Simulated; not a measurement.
# Relaxation around As on the O site in Al₂O₃

As on the O site in Al₂O₃, a crystal with space group R3̄c: charge state +1, in a supercell of 80 atoms whose total spin moment was set to 2 μB. The atoms were relaxed with PBEsol.

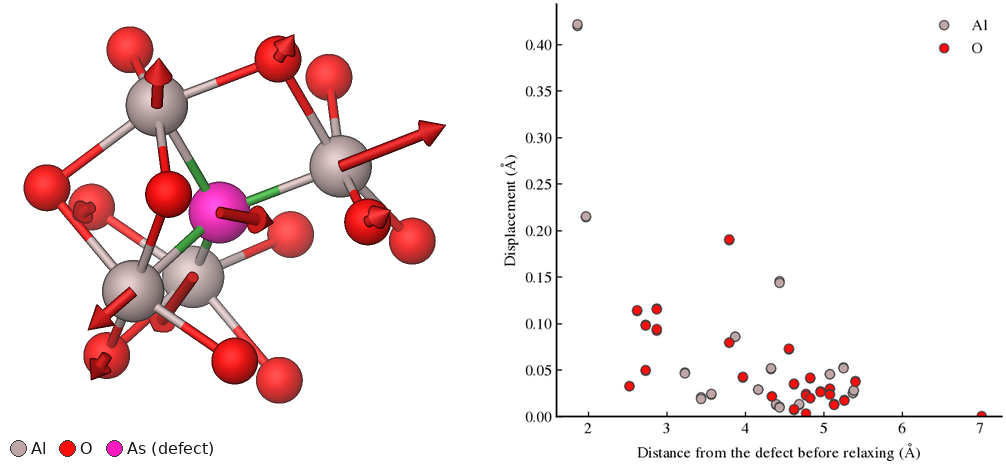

Left: the surroundings of the defect before relaxing, with arrows 4 times as long as the displacements. Right: how far each other atom moves.

The nearest neighbours of the As atom are four Al. Their distance from it grows from 1.92 to 2.26 Å on average. As itself leaves the site's centre by 0.27 Å. The largest displacement of another atom is 0.42 Å; beyond 4.8 Å, half the shortest distance between a defect and its periodic image, no atom moves by more than 0.06 Å.

The run (relaxation of atoms, PBEsol, spin-polarised, Al32AsO47, 80 atoms, charge +1, k-mesh 1×1×1, cutoff 420 eV) took 3 min on 4 threads of Arm Neoverse N1, shared host.
